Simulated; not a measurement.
Run report: C₂H₂AlBr, single-point calculation

- system: C₂H₂AlBr
- method: RKS PBE0-D4/def2-TZVPP

The geometry comes from this level: PBE0-D4/def2-TZVP.

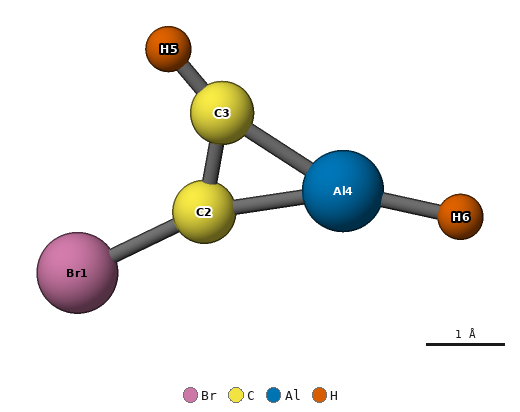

*The structure (ball-and-stick view, seen at a tilt; atoms are numbered from 1 in the order of the input). Sticks mark near contacts.*

Bond lengths as drawn: Al–C 1.86 to 1.87 Å, Al–H 1.57 Å, Br–C 1.89 Å, C–C 1.36 Å and C–H 1.09 Å.

**Summary**

- outcome: converged
- total energy: −78734.9023 eV
- mean-field energy: −78734.7796 eV
- dispersion energy: −0.1227 eV
- SCF solution under orbital rotations: stable
- HOMO: −6.96 eV
- LUMO: −1.12 eV
- hardware: 2 threads of Arm Neoverse V2, 23 GiB of memory available, shared host
- wall time: 3.8 s (CPU time 7.4 s)
- peak memory: 0.42 GiB

**Input file**
```yaml
crystal:
  periodic: [false, false, false]
  atoms:
    - {symbol: Br, position_ang: [-0.872027, -2.454249, -0.322667]}
    - {symbol: C, position_ang: [-0.361218, -0.645956, -0.133136]}
    - {symbol: C, position_ang: [0.842638, -0.155216, 0.249776]}
    - {symbol: Al, position_ang: [-0.379727, 1.209776, -0.107124]}
    - {symbol: H, position_ang: [1.751403, -0.685153, 0.523111]}
    - {symbol: H, position_ang: [-0.939068, 2.666799, -0.256261]}
basis:
  gaussian: {orbitals: def2-TZVPP}
hamiltonian: {xc: pbe0, dispersion: d4}
output: {orbitals: {seedname: orbitals}}
```

Launch command:
```bash
dft run in.yaml --threads 2 --pin off --events-out ev --progress --plain --max-ram 4352MiB
```

**Output**
```
Functional definition: PBE0
  name "PBE0"
  cite "Adamo & Barone, J. Chem. Phys. 110, 6158 (1999) doi:10.1063/1.478522"
  cite "Perdew, Burke & Ernzerhof, Phys. Rev. Lett. 77, 3865 (1996) doi:10.1103/PhysRevLett.77.3865"
  parent pbe
  parameter a = 0.25
  parameter kappa = 0.804
  parameter beta = 0.06672455060314922
  exchange = (1 - a)*pbe_x(kappa = kappa, mu = beta*pi^2/3) + a*exact_x
  correlation = pbe_c(beta = beta)
1191 factors; their error is unknown
mean field evaluation 1: about -78724.2907 eV, gradient 6.4e1 eV
mean field evaluation 2: about -78689.9491 eV, gradient 1.2e2 eV
mean field evaluation 4: about -78733.8851 eV, gradient 1.4e1 eV
mean field evaluation 8: about -78734.3338 eV, gradient 1.5e-1 eV
mean field evaluation 16: about -78734.7796 eV, gradient 1.8e-4 eV
mean field -78734.77955475 eV, -2893.4497802868 hartree, gradient 3.6e-5 eV, S^2 0.000000; 0 other end points of the search recorded, 0 dependent functions left out
reference -78734.77958474 eV, -2893.4497813887 hartree; 31, 31 occupied and 149, 149 virtual orbitals, 1191 factors
Total energy: -78734.90231680 eV, -2893.4542917089 hartree
```

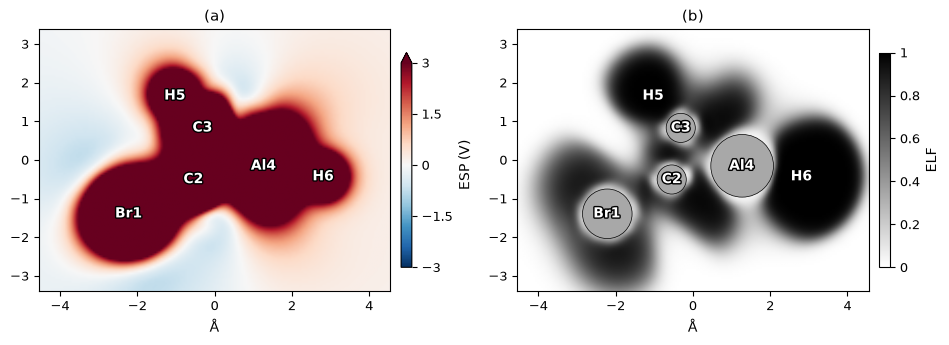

*(a) electrostatic potential; (b) ELF on the molecular plane. Grey discs, where drawn, cover atomic cores.*

The section cuts through Br, C, Al and H sites. C–C (1.36 Å): the ELF peaks at about 0.90 between the atoms; a multiple bond by its length, whose ELF region spreads away from the axis. C–Al (1.86 Å): the ELF peaks at about 0.80 in the valence shell of C, 0.7 Å from its nucleus, and is about 0.35 at the midpoint. C–Br (1.89 Å): the ELF peaks at about 0.85 between the atoms, which marks localised, shared-pair bonding. C–H (1.09 Å): the ELF climbs to about 1 towards the hydrogen, as it does in any bond to H; a covalent bond by its length. Al–H (1.57 Å): the ELF climbs to about 1 towards the hydrogen.

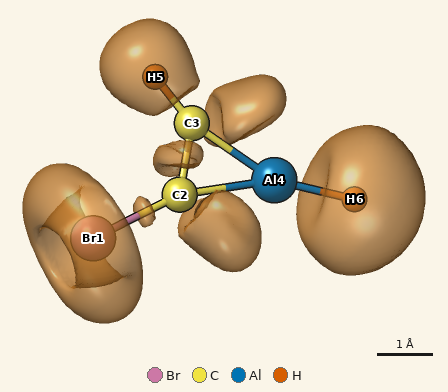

*Isosurface of the ELF at 0.8 (orange), seen at a tilt. Only the valence region is drawn (cores and ρ < 0.01 e/Å³ removed).*

Values along some short contacts: C–C (1.36 Å): the ELF peaks at about 0.90 between the atoms (a double or triple bond). C–Al (1.86 Å): the ELF peaks at about 0.80 in the valence shell of C, 0.7 Å from its nucleus, and is about 0.35 at the midpoint.

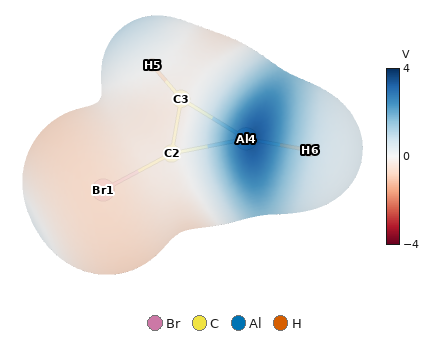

*The molecular electrostatic potential painted on the density surface at 0.002 e/bohr³, seen face on; red is negative and blue positive.*

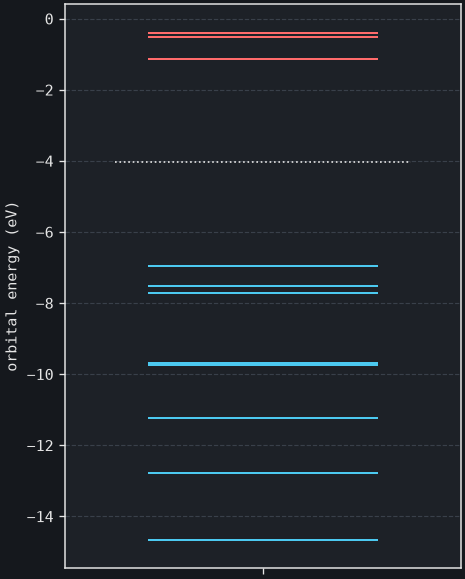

*Orbital energies near the frontier; the dotted line parts filled from empty levels, and levels within 0.02 eV of each other stand side by side.*

Highest filled −6.96 eV, lowest empty −1.12 eV, 5.84 eV apart.
